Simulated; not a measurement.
# Charge states of B_Mg in MgF₂

B on a Mg site (B_Mg) in MgF₂ (P4₂/mnm), in a supercell of 72 atoms, by PBEsol. Formation energies are given with chemical potentials of the pure elements. For Mg that is the Mg-rich limit. Other conditions shift all charge states alike, by an amount that depends on the compounds of B too. Each straight piece belongs to one charge state, whose charge is the slope; dots mark the transition levels.

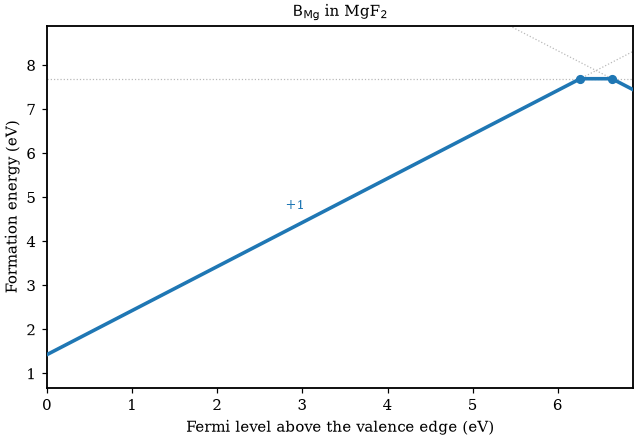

## Read from the plot

1. Which charge state is the lowest with the Fermi level 2.8 eV above the valence edge, and what does the defect cost there?
2. Where is the level ε(0/−1)?
3. Does it act as a donor or an acceptor when the Fermi level is in the middle of the gap?

## Answers

1. +1, at 4.23 eV.
2. 6.63 eV above the valence edge, which is 0.25 eV below the conduction edge.
3. As a donor: it is positively charged.

Charge states from +1 to −1 were run. Charged states carry corrections for the periodic images and the potential's zero, of up to 0.50 eV. The gap of 6.89 eV is that of PBEsol, which is as a rule too small; with a hybrid functional levels can move by an eV or more too. The chemical potential of B is that of the pure element; where a compound with the host's elements holds it more firmly, the true limit is lower, which raises all these energies alike and leaves the levels alone.

Values given without a source come from calculations.

Wall times in the study that this comes from, which may hold more runs than are used here, all on 4 threads of Arm Neoverse V1, shared host:

| run | level | formula | atoms | charge | k-mesh | cutoff | runs | wall time |
| --- | --- | --- | --- | --- | --- | --- | --- | --- |
| relaxation of atoms | PBEsol | Mg23BF48 | 72 | -1 | 1×1×1 | 420 eV | 1 | 81 s |
| relaxation of atoms | PBEsol, spin-polarised | Mg23BF48 | 72 | 0 | 1×1×1 | 420 eV | 1 | 5.1 min |
| relaxation of atoms | PBEsol | Mg23BF48 | 72 | +1 | 1×1×1 | 420 eV | 1 | 3 min |
| relaxation of atoms | PBEsol | MgF2 | 18 | 0 | 2×2×1 | 420 eV | 1 | 2.1 s |
| SCF and bands | PBEsol | MgF2 | 6 | 0 | 6×6×9 | 420 eV | 2 | 3.1 to 3.3 s each |
| SCF, from a saved state | PBEsol | Mg23BF48 | 72 | -1 | 2×2×2 | 420 eV | 1 | 84 s |
| SCF, from a saved state | PBEsol, spin-polarised | Mg23BF48 | 72 | 0 | 2×2×2 | 420 eV | 2 | 3.4 to 3.7 min each |
| SCF and fields at the nuclei, from a saved state | PBEsol, spin-polarised | Mg23BF48 | 72 | 0 | 2×2×2 | 420 eV | 1 | 3.6 min |
| SCF, from a saved state | PBEsol | Mg23BF48 | 72 | +1 | 2×2×2 | 420 eV | 1 | 93 s |
| SCF | PBEsol | MgF2 | 18 | 0 | 4×4×2 | 420 eV | 1 | 1.7 s |
| place-levels (post-processing) | PBEsol | Mg23BF48 | 72 | 0 | – | – | 1 | 0.4 s |

Each time is that of one step. Some steps read the files of earlier runs, which need not all be listed here.
